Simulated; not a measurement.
# GaIr4Ru: a trial structure relaxed, part 2 of 3

The task: take a trial cell of GaIr4Ru to zero force and stress.

DFT PBE, scalar-relativistic, plane waves, PAW. Earlier steps stand in the parts before.

### Step 3. Coarse relaxation

input.yaml reads:

```yaml
crystal:
  lattice:
    - [3.63872996, 0.0, 0.0]
    - [0.0, 3.63872996, 0.0]
    - [0.0, 0.0, 5.42834255]
  atoms:
    - { symbol: Ga, position: [0.0, 0.0, 0.0] }
    - { symbol: Ru, position: [0.5, 0.5, 0.5] }
    - { symbol: Ir, position: [0.0, 0.5, 0.76447999] }
    - { symbol: Ir, position: [0.5, 0.0, 0.76447999] }
    - { symbol: Ir, position: [0.0, 0.5, 0.23552001] }
    - { symbol: Ir, position: [0.5, 0.0, 0.23552001] }
basis:
  ecutwfc: 420
kpoints:
  mp_grid: { grid: [6, 6, 4] }
hamiltonian:
  xc: pbe
scf:
  occupations: { method: gaussian, width: 0.1 }
  lower_state_search: "off"
output:
  forces: true
  stress: true
  eigenvalues: true
relax:
  adjacent_minimum: "off"
  f_tol: 0.04
  max_steps: 70
  cell: { stress_tol: 0.4 }
```

Command:

```bash
$ dft run input.yaml --threads 1 --pin off --max-ram 2560MiB --backend cpu --events-out ev --progress --plain --runs-dir out
```

Standard output:

```text
Warning: RAYON_NUM_THREADS=1 ignored (pool sized by the plan → 1); use --threads N
Engine: dft, x86_64-unknown-linux-gnu
Pseudopotentials: kind: paw
Pseudopotential: Ga, paw, valence charge 13, recommended cutoff 420 eV (normal), Ga.paw
Pseudopotential: Ru, paw, valence charge 16, recommended cutoff 420 eV (normal), Ru.paw
Pseudopotential: Ir, paw, valence charge 17, recommended cutoff 420 eV (normal), Ir.paw
Functional definition: PBE
  parameter kappa = 0.804
  parameter beta = 0.06672455060314922
  exchange = pbe_x(kappa = kappa, mu = beta*pi^2/3)
  correlation = pbe_c(beta = beta)
Crystal: 6 atoms, lattice volume = 71.873 Å³
Basis set: ecut = 420 eV, 1395 PW (Γ), exchange–correlation on 50×50×80 points (8 copies of the dense FFT grid, shifted against one another)
Bands: 59, of which v1, the nominal top of the filled ones, is band 49 counted from 1 (48 counted from 0)
Symmetry: 16 space group operations
Space group: P4/mmm (ITA 123), of the structure as read, at distance tolerance 4.2e-5 Å
k-points: 30 of 144
Non-local potential: Ga, projectors of the file, l = 0: 2, l = 1: 2, l = 2: 3, l = 3: 1
Non-local potential: Ru, projectors of the file, l = 0: 3, l = 1: 2, l = 2: 2, l = 3: 1
Non-local potential: Ir, projectors of the file, l = 0: 3, l = 1: 2, l = 2: 2, l = 3: 1
PAW form: soft (Blöchl's): semilocal exchange-correlation on the pseudo side does not see the compensation charge
PAW one-centre angular grid: Ga, 590 points (default); XC on 64 Gauss nodes
PAW one-centre angular grid: Ru, 590 points (default); XC on 64 Gauss nodes
PAW one-centre angular grid: Ir, 590 points (default); XC on 64 Gauss nodes
Initial density: superposition of atomic densities (neutral atoms: chi_scale 0, normalization atom), corrected by the library's trained network
Initial wavefunctions: pseudopotential atomic-orbital guess
Functional: x = pbe(κ = 0.804, μ = 0.2195149727645171), c = pbe(β = 0.06672455060314922)
SCF iter   1: F=—  HF=-57390.986186 eV  |F-HF|=—  |Δ(HF+E_count)|=         —  Δρ=1.85e-2  dr2=4.17e-1  ethr=1.77e-3  ⟨swp⟩=6.2  Hψ=6360  notcnv=0  defer=9
preconditioner: auto → Kerker (q_TF=auto, 2.868 Å⁻¹)  [metal: Δε(μ)=0.055 eV  Ē_g=11.194 eV  σ=0.100 eV  W_gap=0.30  n_scr=28 (ndim 8)  ℏωp=33.1 eV  f_vac=0.002  D(μ)=1.91/eV (n_scr^D=14)]
SCF iter   2: F=—  HF=-57390.942092 eV  |F-HF|=—  |Δ(HF+E_count)|=   4.41e-2  Δρ=9.46e-3  dr2=1.33e-1  ethr=4.30e-4  ⟨swp⟩=1.4  Hψ=2051  notcnv=0  defer=15
SCF iter   3: F=—  HF=-57390.926376 eV  |F-HF|=—  |Δ(HF+E_count)|=   1.57e-2  Δρ=1.51e-3  dr2=3.63e-3  ethr=1.37e-4  ⟨swp⟩=1.9  Hψ=1790  notcnv=0  defer=15
SCF iter   4: F=—  HF=-57390.926279 eV  |F-HF|=—  |Δ(HF+E_count)|=   9.62e-5  Δρ=1.01e-3  dr2=5.32e-4  ethr=3.74e-6  ⟨swp⟩=2.0  Hψ=2745  notcnv=0  defer=15
SCF iter   5: F=—  HF=-57390.925703 eV  |F-HF|=—  |Δ(HF+E_count)|=   5.77e-4  Δρ=3.00e-4  dr2=1.27e-4  ethr=5.48e-7  ⟨swp⟩=2.0  Hψ=2504  notcnv=0  defer=15
SCF iter   6: F=—  HF=-57390.925700 eV  |F-HF|=—  |Δ(HF+E_count)|=   3.22e-6  Δρ=1.29e-4  dr2=1.72e-5  ethr=1.31e-7  ⟨swp⟩=2.0  Hψ=2978  notcnv=0  defer=15
SCF iter   7: F=—  HF=-57390.925681 eV  |F-HF|=—  |Δ(HF+E_count)|=   1.84e-5  Δρ=4.36e-5  dr2=2.28e-6  ethr=1.77e-8  ⟨swp⟩=2.0  Hψ=2272  notcnv=0  defer=15
SCF iter   8: F=-57390.925681 eV  HF=-57390.925681 eV  |F-HF|=1.75e-8  |Δ(HF+E_count)|=   1.13e-7  Δρ=1.07e-5  dr2=9.17e-8  ethr=1.03e-10  ⟨swp⟩=9.5  Hψ=8621  notcnv=0
SCF 1 converged in 8 iterations: F = -57390.925681 eV  dr2 = 9.17e-8
relax step   1: F+E_penalty+E_count = -57390.92568131 eV  Δ(F+E_penalty+E_count) = +0.000e0 eV  max|allowed force component| = 1.860e0 eV/Å  Δτ_max = 0.0000 Å  P = +159.414 GPa  Ω = 71.873 Å³  (8 SCF iters, dr2 threshold 1.00e-7 eV, accepted)
Crystal: 6 atoms, lattice volume = 82.814 Å³
Basis set: ecut = 420 eV, 1611 PW (Γ), exchange–correlation on 50×50×80 points (8 copies of the dense FFT grid, shifted against one another)
Initial density: handed on by an earlier stage of this run
Initial wavefunctions: those handed on with the density
iter 1 solved again at ethr=8.16e-4 eV; its pass at ethr=3.10e-3 eV (dr2=7.91e-1 eV) is discarded
SCF iter   1: F=—  HF=-57398.286642 eV  |F-HF|=—  |Δ(HF+E_count)|=         —  Δρ=1.86e-2  dr2=7.91e-1  ethr=8.16e-4  ⟨swp⟩=1.6  Hψ=8862  notcnv=0
preconditioner: auto → LDOS  [metal: Δε(μ)=0.021 eV  Ē_g=9.779 eV  σ=0.100 eV  W_gap=0.12  n_scr=36 (ndim 8)  ℏωp=30.8 eV  f_vac=0.011  D(μ)=4.65/eV (n_scr^D=36)  β→1.0]
SCF iter   2: F=—  HF=-57398.250562 eV  |F-HF|=—  |Δ(HF+E_count)|=   3.61e-2  Δρ=9.35e-3  dr2=1.92e-1  ethr=8.16e-4  ⟨swp⟩=2.6  Hψ=2919  notcnv=0
preconditioner: auto → Kerker (q_TF=auto, 2.801 Å⁻¹)  [metal: Δε(μ)=0.054 eV  Ē_g=9.862 eV  σ=0.100 eV  W_gap=0.29  n_scr=36 (ndim 8)  ℏωp=30.8 eV  f_vac=0.004  D(μ)=2.73/eV (n_scr^D=20)  β→0.5]
SCF iter   3: F=—  HF=-57398.212664 eV  |F-HF|=—  |Δ(HF+E_count)|=   3.79e-2  Δρ=5.28e-3  dr2=5.00e-2  ethr=1.98e-4  ⟨swp⟩=2.0  Hψ=3200  notcnv=0  defer=76
SCF iter   4: F=—  HF=-57398.208491 eV  |F-HF|=—  |Δ(HF+E_count)|=   4.17e-3  Δρ=2.14e-3  dr2=4.03e-3  ethr=5.16e-5  ⟨swp⟩=1.3  Hψ=1722  notcnv=0  defer=76
SCF iter   5: F=—  HF=-57398.209033 eV  |F-HF|=—  |Δ(HF+E_count)|=   5.42e-4  Δρ=1.06e-3  dr2=1.00e-3  ethr=4.15e-6  ⟨swp⟩=2.0  Hψ=2901  notcnv=0  defer=76
SCF iter   6: F=—  HF=-57398.208488 eV  |F-HF|=—  |Δ(HF+E_count)|=   5.46e-4  Δρ=4.16e-4  dr2=1.86e-4  ethr=1.03e-6  ⟨swp⟩=2.0  Hψ=2619  notcnv=0  defer=76
SCF iter   7: F=—  HF=-57398.208667 eV  |F-HF|=—  |Δ(HF+E_count)|=   1.79e-4  Δρ=1.90e-4  dr2=5.88e-5  ethr=1.92e-7  ⟨swp⟩=2.0  Hψ=2565  notcnv=0  defer=76
SCF iter   8: F=—  HF=-57398.208663 eV  |F-HF|=—  |Δ(HF+E_count)|=   3.86e-6  Δρ=4.21e-5  dr2=1.91e-6  ethr=6.07e-8  ⟨swp⟩=2.0  Hψ=2114  notcnv=0  defer=76
SCF iter   9: F=-57398.208663 eV  HF=-57398.208663 eV  |F-HF|=1.30e-7  |Δ(HF+E_count)|=   4.64e-7  Δρ=1.04e-5  dr2=1.66e-7  ethr=6.19e-10  ⟨swp⟩=10.1  Hψ=7806  notcnv=0
SCF 2 converged in 9 iterations: F = -57398.208663 eV  dr2 = 1.66e-7
relax step   2: F+E_penalty+E_count = -57398.20866307 eV  Δ(F+E_penalty+E_count) = -7.283e0 eV  max|allowed force component| = 9.930e-1 eV/Å  Δτ_max = 0.0122 Å  P = +62.987 GPa  Ω = 82.814 Å³  energy of the carried Pulay correction = -1.013e-2 eV  (9 SCF iters, dr2 threshold 6.00e-7 eV, accepted)
Crystal: 6 atoms, lattice volume = 91.912 Å³
Basis set: ecut = 420 eV, 1803 PW (Γ), exchange–correlation on 50×50×80 points (8 copies of the dense FFT grid, shifted against one another)
iter 1 solved again at ethr=6.02e-4 eV; its pass at ethr=3.10e-3 eV (dr2=5.84e-1 eV) is discarded
SCF iter   1: F=—  HF=-57400.537796 eV  |F-HF|=—  |Δ(HF+E_count)|=         —  Δρ=1.52e-2  dr2=5.84e-1  ethr=6.02e-4  ⟨swp⟩=1.8  Hψ=9106  notcnv=0
preconditioner: auto → LDOS  [metal: Δε(μ)=0.046 eV  Ē_g=8.898 eV  σ=0.100 eV  W_gap=0.25  n_scr=36 (ndim 8)  ℏωp=29.2 eV  f_vac=0.013  D(μ)=4.73/eV (n_scr^D=36)  β→1.0]
SCF iter   2: F=—  HF=-57400.511228 eV  |F-HF|=—  |Δ(HF+E_count)|=   2.66e-2  Δρ=7.09e-3  dr2=1.35e-1  ethr=6.02e-4  ⟨swp⟩=2.2  Hψ=2749  notcnv=0
SCF iter   3: F=—  HF=-57400.488562 eV  |F-HF|=—  |Δ(HF+E_count)|=   2.27e-2  Δρ=2.99e-3  dr2=1.85e-2  ethr=1.40e-4  ⟨swp⟩=2.0  Hψ=3291  notcnv=0  defer=55
SCF iter   4: F=—  HF=-57400.484477 eV  |F-HF|=—  |Δ(HF+E_count)|=   4.09e-3  Δρ=8.40e-4  dr2=6.14e-4  ethr=1.91e-5  ⟨swp⟩=2.0  Hψ=2951  notcnv=0  defer=55
SCF iter   5: F=—  HF=-57400.484563 eV  |F-HF|=—  |Δ(HF+E_count)|=   8.67e-5  Δρ=2.05e-4  dr2=4.09e-5  ethr=6.33e-7  ⟨swp⟩=2.1  Hψ=2672  notcnv=0  defer=55
SCF iter   6: F=—  HF=-57400.484849 eV  |F-HF|=—  |Δ(HF+E_count)|=   2.86e-4  Δρ=5.65e-5  dr2=1.49e-6  ethr=4.21e-8  ⟨swp⟩=2.0  Hψ=2776  notcnv=0  defer=55
SCF iter   7: F=-57400.484849 eV  HF=-57400.484849 eV  |F-HF|=4.00e-8  |Δ(HF+E_count)|=   1.33e-7  Δρ=1.27e-5  dr2=5.92e-8  ethr=6.19e-10  ⟨swp⟩=9.8  Hψ=7976  notcnv=0
SCF 3 converged in 7 iterations: F = -57400.484849 eV  dr2 = 5.92e-8
relax step   3: F+E_penalty+E_count = -57400.48484916 eV  Δ(F+E_penalty+E_count) = -2.276e0 eV  max|allowed force component| = 4.561e-1 eV/Å  Δτ_max = 0.0175 Å  P = +19.202 GPa  Ω = 91.912 Å³  energy of the carried Pulay correction = -1.753e-2 eV  (7 SCF iters, dr2 threshold 6.00e-7 eV, accepted)
[... 13 lines left out ...]
relax step   4: F+E_penalty+E_count = -57400.63342176 eV  Δ(F+E_penalty+E_count) = -1.486e-1 eV  max|allowed force component| = 4.260e-1 eV/Å  Δτ_max = 0.0555 Å  P = -10.700 GPa  Ω = 102.624 Å³  energy of the carried Pulay correction = -2.527e-2 eV  (8 SCF iters, dr2 threshold 6.00e-7 eV, accepted)
[... 12 lines left out ...]
relax step   5: F+E_penalty+E_count = -57400.84931214 eV  Δ(F+E_penalty+E_count) = -2.159e-1 eV  max|allowed force component| = 1.410e-1 eV/Å  Δτ_max = 0.0369 Å  P = +0.257 GPa  Ω = 97.939 Å³  energy of the carried Pulay correction = -2.200e-2 eV  (7 SCF iters, dr2 threshold 6.00e-7 eV, accepted)
[... 9 lines left out ...]
relax step   6: F+E_penalty+E_count = -57400.85161029 eV  Δ(F+E_penalty+E_count) = -2.298e-3 eV  max|allowed force component| = 4.626e-2 eV/Å  Δτ_max = 0.0096 Å  P = +0.208 GPa  Ω = 98.025 Å³  energy of the carried Pulay correction = -2.206e-2 eV  (5 SCF iters, dr2 threshold 6.00e-7 eV, accepted)
[... 10 lines left out ...]
relax step   7: F+E_penalty+E_count = -57400.85188658 eV  Δ(F+E_penalty+E_count) = -2.763e-4 eV  max|allowed force component| = 2.362e-4 eV/Å  Δτ_max = 0.0024 Å  P = +0.002 GPa  Ω = 98.079 Å³  energy of the carried Pulay correction = -2.210e-2 eV  (5 SCF iters, dr2 threshold 1.34e-7 eV, accepted)
[... 13 lines left out ...]
relax step   8: F+E_penalty+E_count = -57400.95007336 eV  Δ(F+E_penalty+E_count) = -9.819e-2 eV  max|allowed force component| = 9.064e-3 eV/Å  Δτ_max = 0.0000 Å  P = +2.138 GPa  Ω = 98.079 Å³  stress off target by 2.26e0 GPa  SCF on the basis re-selected at this cell (its energy is not comparable with the rows above)  (8 SCF iters)
[... 12 lines left out ...]
relax step   9: F+E_penalty+E_count = -57400.95569414 eV  Δ(F+E_penalty+E_count) = -5.621e-3 eV  max|allowed force component| = 1.741e-3 eV/Å  Δτ_max = 0.0006 Å  P = +0.236 GPa  Ω = 98.878 Å³  energy of the carried Pulay correction = -4.063e-4 eV  (6 SCF iters, dr2 threshold 6.00e-7 eV, accepted)
Basis set: ecut = 420 eV, 1925 PW (Γ), exchange–correlation on 60×60×90 points (8 copies of the dense FFT grid, shifted against one another)
iter 1 solved again at ethr=1.28e-7 eV; its pass at ethr=3.10e-3 eV (dr2=1.24e-4 eV) is discarded
SCF iter   1: F=—  HF=-57400.956072 eV  |F-HF|=—  |Δ(HF+E_count)|=         —  Δρ=9.46e-5  dr2=3.08e-7  ethr=1.28e-7  ⟨swp⟩=4.0  Hψ=10913  notcnv=0
preconditioner: auto → LDOS  [metal: Δε(μ)=0.027 eV  Ē_g=8.392 eV  σ=0.100 eV  W_gap=0.15  n_scr=36 (ndim 8)  ℏωp=28.2 eV  f_vac=0.014  D(μ)=4.89/eV (n_scr^D=36)  β→1.0]
SCF iter   2: F=—  HF=-57400.956099 eV  |F-HF|=—  |Δ(HF+E_count)|=   2.70e-5  Δρ=6.92e-6  dr2=3.53e-8  ethr=3.17e-10  ⟨swp⟩=2.2  Hψ=3232  notcnv=0
SCF iter   3: F=—  HF=-57400.956099 eV  |F-HF|=—  |Δ(HF+E_count)|=   6.02e-9  Δρ=4.95e-6  dr2=2.94e-8  ethr=3.64e-11  ⟨swp⟩=2.0  Hψ=3220  notcnv=0
SCF iter   4: F=—  HF=-57400.956099 eV  |F-HF|=—  |Δ(HF+E_count)|=   8.76e-9  Δρ=2.32e-6  dr2=4.76e-9  ethr=3.04e-11  ⟨swp⟩=2.0  Hψ=2548  notcnv=0
SCF iter   5: F=-57400.956099 eV  HF=-57400.956099 eV  |F-HF|=2.84e-10  |Δ(HF+E_count)|=   1.96e-9  Δρ=5.34e-7  dr2=2.81e-10  ethr=3.96e-12  ⟨swp⟩=4.6  Hψ=5852  notcnv=0
SCF 10 converged in 5 iterations: F = -57400.956099 eV  dr2 = 2.81e-10
relax step  10: F+E_penalty+E_count = -57400.95609869 eV  Δ(F+E_penalty+E_count) = -4.045e-4 eV  max|allowed force component| = 1.728e-3 eV/Å  Δτ_max = 0.0000 Å  P = +0.224 GPa  Ω = 98.878 Å³  stress off target by 2.83e-1 GPa  SCF on the basis re-selected at this cell (its energy is not comparable with the rows above)  (5 SCF iters)
basis re-selected at this cell: Δ(F+E_penalty+E_count) = -4.045e-4 eV, ΔP = -0.012 GPa vs the last step (what re-selecting the basis moved, of the pressure what is left beyond the Pulay correction that the steps carried, after the strain that the cell walked since its last selection, with what the two solves' SCF thresholds leave and, on support functions, any second-order correction that the steps lacked; it is no measure of the basis error at this ecutwfc). The dense FFT grid was sized anew with the basis: this SCF ran on 30×30×45 points, the steps before it on 30×30×40, so part of this shift can come from that change (see relax.cell in the input reference). This SCF's stress stands 2.83e-1 GPa from its target on what of the cell is left free (relax.cell.stress_tol is 4.00e-1 GPa) and its largest allowed force component is 1.73e-3 eV/Å (relax.f_tol is 4.00e-2 eV/Å): within both
SCF converged after 5 iterations
Free energy (F): -57400.956099 eV
Harris-Foulkes:  -57400.956099 eV  (|F-HF|=2.84e-10)
Internal energy: -57400.931633 eV  (E = F + TS)
E sigma→0 (E₀):  -57400.943866 eV
Entropy (-TS):   -0.024465 eV (-4.078 meV/atom)
Fermi energy:    18.722593 eV
--- Per-component energies (eV) ---
  E_band       = -789.241302
  E_kinetic    = 3119.019188
  E_local      = -8980.312260  (includes V_loc(G=0)·N_el)
  E_nonlocal   = 1062.686307
  E_hartree    = 3532.400118
  E_xc         = -1328.172275
  E_vxc        = -1493.026802  (∫ρ·V_xc dr)
  E_paw        = -42344.569067  (= ΣΔE_a)
  E_vpaw       = -1562.409524  (= ΣTr[D̂ρ^β])
  E_aug_tail   = -0.000006  (compensation charges beyond the density's cutoff)
  E_ewald      = -12461.983639
  E_smearing   = -0.024465  (= −TS)
  E_closure    = -0.000000  (closes the sum)
  Σ components = -57400.956099   (vs F -57400.956099, Δ=0.00e0)
--- Forces (eV/Å), atoms counted from 1 ---
  atom   1  Ga     0.00000000     0.00000000     0.00000000
  atom   2  Ru    -0.00000000     0.00000000     0.00000000
  atom   3  Ir     0.00000000     0.00000000    -0.00172824
  atom   4  Ir     0.00000000     0.00000000    -0.00172824
  atom   5  Ir     0.00000000     0.00000000     0.00172824
  atom   6  Ir     0.00000000     0.00000000     0.00172824
  max |Σ_I F_I| component: 4.16e-17 eV/Å
--- Stress (GPa, compression-positive) ---
        0.282525       0.000000       0.000000
        0.000000       0.282525       0.000000
        0.000000       0.000000       0.106128
  P = ⅓ Tr σ = 0.2237 GPa (2.237 kbar)
--- Band table (eV; the first three rows and the last of 30) ---
  k-point 0: bands = ["-73.1081", "-73.1025", "-73.0879", "-73.0825", "-54.8155", "-30.1674", "-30.1674", "-30.1363", "-30.1363", "-30.0696", "-30.0250", "-29.9297", "-29.8793", "-29.8742", "-29.8742", "-29.8609", "-29.8609", "-24.8658", "-24.7384", "-24.7384", "4.5992", "4.6201", "4.6201", "4.6740", "4.7026", "9.0084", "12.4263", "12.4292", "13.4310", "13.4865", "13.5715", "14.2079", "14.2524", "14.2524", "14.3251", "14.3251", "14.5133", "15.5193", "16.9216", "16.9216", "17.2787", "17.7841", "18.0206", "18.0206", "18.7217", "19.3823", "19.4606", "19.7351", "19.7351", "19.7983", "20.0900", "20.1718", "20.2231", "20.2231", "20.3824", "24.7547", "25.1458", "26.6293", "26.6293"]
  k-point 1: bands = ["-73.1073", "-73.1033", "-73.0872", "-73.0833", "-54.8155", "-30.1640", "-30.1640", "-30.1397", "-30.1397", "-30.0513", "-30.0046", "-29.9483", "-29.9000", "-29.8723", "-29.8723", "-29.8628", "-29.8628", "-24.8660", "-24.7383", "-24.7383", "4.6007", "4.6199", "4.6199", "4.6745", "4.7027", "9.2307", "11.7547", "12.7734", "13.5286", "13.6887", "13.7444", "13.9466", "13.9466", "14.0385", "14.4391", "14.8936", "14.8936", "15.3785", "16.7346", "16.7346", "17.1232", "17.6831", "17.6831", "17.8304", "18.7033", "18.7534", "19.0990", "19.0990", "19.3687", "19.9501", "20.1017", "20.1599", "21.1878", "21.5530", "21.5530", "24.7088", "25.0408", "25.4528", "25.4528"]
  k-point 2: bands = ["-73.1059", "-73.1047", "-73.0859", "-73.0846", "-54.8155", "-30.1592", "-30.1592", "-30.1446", "-30.1446", "-30.0202", "-29.9797", "-29.9652", "-29.9397", "-29.8683", "-29.8683", "-29.8668", "-29.8668", "-24.8662", "-24.7383", "-24.7383", "4.6022", "4.6196", "4.6196", "4.6751", "4.7028", "9.5386", "11.2241", "12.9943", "13.5775", "13.7053", "13.8364", "13.8364", "14.0172", "14.0431", "14.3590", "15.1709", "15.7292", "15.7292", "15.8395", "15.8395", "16.8224", "17.8411", "17.8411", "17.8758", "18.3407", "18.6245", "18.6245", "18.6937", "19.3392", "19.9986", "20.1255", "20.1359", "22.6887", "23.3075", "23.3075", "23.5459", "23.6940", "23.6940", "24.6764"]
  k-point 29: bands = ["-73.0958", "-73.0958", "-73.0945", "-73.0945", "-54.8162", "-30.2531", "-30.2161", "-30.0492", "-30.0439", "-29.9878", "-29.9878", "-29.9761", "-29.9761", "-29.9692", "-29.9688", "-29.7925", "-29.7887", "-24.8336", "-24.7470", "-24.7470", "4.5858", "4.5858", "4.6260", "4.6923", "4.7177", "11.3627", "12.5684", "12.5684", "13.7164", "14.2754", "14.2754", "14.2908", "14.6477", "14.9587", "14.9890", "14.9890", "15.9882", "16.0474", "16.0474", "16.2169", "16.2169", "16.8551", "17.1556", "17.1556", "17.8194", "18.0380", "18.1628", "18.3276", "19.2330", "19.2330", "19.3287", "19.5342", "20.5384", "20.7900", "21.1048", "21.1048", "21.5355", "21.5355", "28.5675"]
--- Relaxed structure (8 steps of the walk, 8 accepted, 2 SCFs on fresh bases) ---
  F+E_penalty+E_count = -57400.95609869 eV   max|allowed force component| = 1.728e-3 eV/Å   (the final SCF, on the basis selected at the relaxed cell)
  cell:  # Å, volume = 98.8781 Å³
    - [4.061389061255246, -5.899330448447192e-34, 0.0]
    - [-5.899330448447192e-34, 4.061389061255246, 0.0]
    - [0.0, 0.0, 5.99447410538912]
  atoms:
    - { symbol: Ga, position: [-2.5568388029839207e-35, -2.0399576433510532e-35, 1.0652259936302946e-19] }
    - { symbol: Ru, position: [0.5, 0.5, 0.5] }
    - { symbol: Ir, position: [-2.3604239623234314e-34, 0.5, 0.7541449951845781] }
    - { symbol: Ir, position: [0.5, -2.0399576433510545e-35, 0.7541449951845781] }
    - { symbol: Ir, position: [-2.124726153530844e-34, 0.5, 0.24585500481542188] }
    - { symbol: Ir, position: [0.5, -1.2129477879384654e-35, 0.24585500481542188] }
```

Run time: 47 s. Hardware: 1 thread of Intel Xeon 6975P-C (Granite Rapids), shared host; peak memory 0.5 GiB.

The steps of the relaxation:

| step | energy from step 1 (eV/cell) | largest force component (eV/Å) | pressure (GPa) | volume (Å³) |
| --- | --- | --- | --- | --- |
| 1 | 0.0000 | 1.8605 | 159.41 | 71.87 |
| 2 | -7.2830 | 0.9930 | 62.99 | 82.81 |
| 3 | -9.5592 | 0.4561 | 19.20 | 91.91 |
| 4 | -9.7077 | 0.4260 | -10.70 | 102.62 |
| 5 | -9.9236 | 0.1410 | 0.26 | 97.94 |
| 6 | -9.9259 | 0.0463 | 0.21 | 98.03 |
| 7 | -9.9262 | 0.0002 | 0.00 | 98.08 |
| 8 | -10.0244 | 0.0091 | 2.14 | 98.08 |
| 9 | -10.0300 | 0.0017 | 0.24 | 98.88 |
| 10 | -10.0304 | 0.0017 | 0.22 | 98.88 |

Step 1 is the start. Steps 8, 10 each repeat the geometry before them on a plane-wave basis chosen anew, so the energy can jump there without any move.

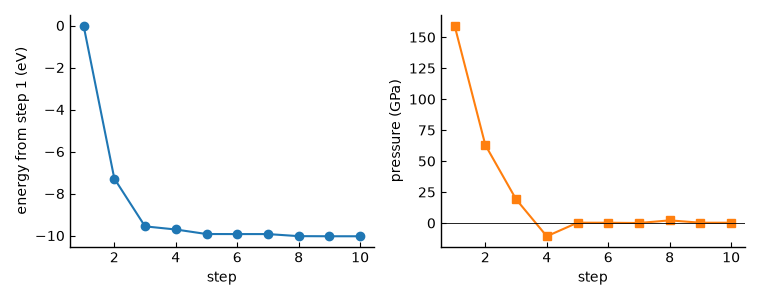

Energy and pressure along the relaxation.

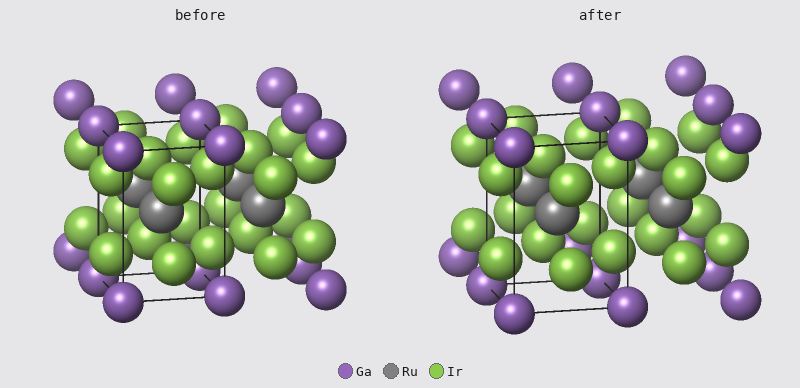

The structure before (left) and after (right) the relaxation, drawn at the same scale.

|  | before | after | change |
| --- | --- | --- | --- |
| a (Å) | 3.639 | 4.061 | +11.6 % |
| b (Å) | 3.639 | 4.061 | +11.6 % |
| c (Å) | 5.428 | 5.994 | +10.4 % |
| volume (Å³/atom) | 11.98 | 16.48 | +37.6 % |
| shortest distance (Å) | 2.224 | 2.509 | +12.8 % |
| space group (0.01 Å) | P4/mmm | P4/mmm | same |

Forces and stress were held to the start's 16 operations: a distortion of lower symmetry was not tested.

[end of part 2 of 3]
